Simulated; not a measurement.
# Relaxation around As on the O site in BaO

As on the O site in BaO, a crystal with space group Fm3̄m: neutral, in a supercell of 54 atoms whose total spin moment was set to 1 μB. The atoms were relaxed with r²SCAN.

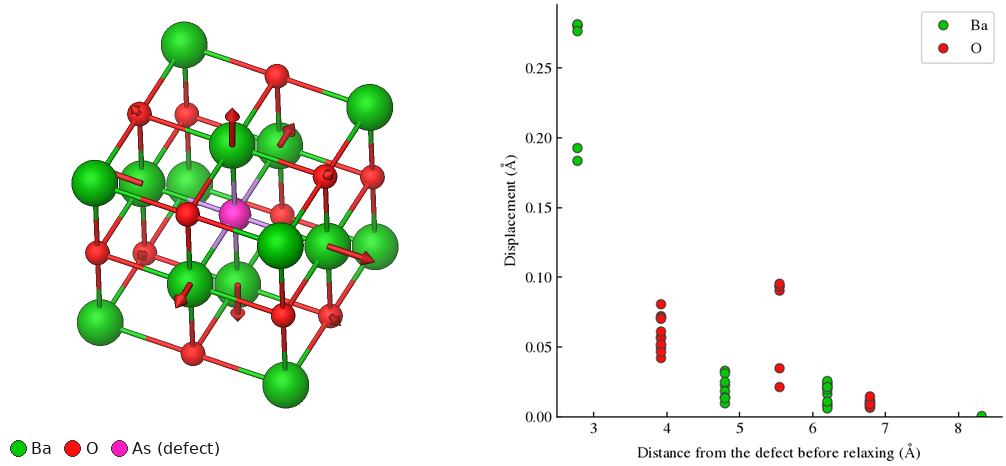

Left: the surroundings of the defect before relaxing, with arrows 5 times as long as the displacements. Right: how far each other atom moves.

The nearest neighbours of the As atom are six Ba. Their distance from it grows from 2.77 to 3.02 Å on average. They don't all do so alike: afterwards they lie between 2.95 and 3.05 Å away. The largest displacement of another atom is 0.28 Å; beyond 5.9 Å, half the shortest distance between a defect and its periodic image, no atom moves by more than 0.03 Å.

Measured cost: 14 min on 4 threads of Arm Neoverse V1, shared host (relaxation of atoms, r2SCAN, spin-polarised, Ba27AsO26, 54 atoms, k-mesh 1×1×1, cutoff 500 eV).
